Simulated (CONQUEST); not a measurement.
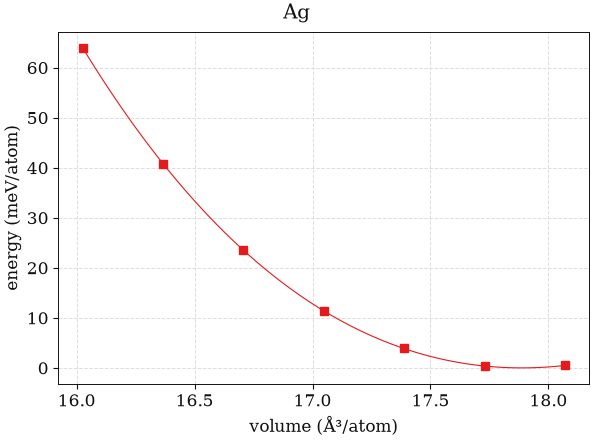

Plotted: energy against volume for Ag, space group Fm-3m (No. 225).

Cell as given: a = 2.889 Å, b = 2.889 Å, c = 4.085 Å, α = 90.00°, β = 90.00°, γ = 90.00°; 2 atoms.

Method: DFT in numerical atomic orbitals with pseudopotentials, no spin polarisation; energies at scaled volumes of the given cell, shape and fractions fixed, counted from the fit's minimum, third-order Birch-Murnaghan fit (CONQUEST 1.3). Level: PBE.

- k mesh: 9×9×7
- occupations: Fermi–Dirac
- smearing width: 0.05 eV
- potentials: PseudoDojo NC PBE
- program settings: basis DZ, grid points 32,32,40

What equilibrium volume and bulk modulus follow from the curve?

Answer. A third-order Birch–Murnaghan fit gives V0 = 17.89 Å³/atom, B0 = 83.7 GPa and B′ = 5.4.

Keep in mind: small atomic basis.

The computed values:

```tsv
volume (Å³/atom)	energy (meV/atom)
16.03	64.01
16.37	40.81
16.71	23.58
17.05	11.31
17.39	3.93
17.73	0.31
18.07	0.50
```

Cost: the PBE equation of state behind this took 3.5 min on one thread of Intel Xeon Platinum 8581C (Emerald Rapids). The host was shared with other jobs.
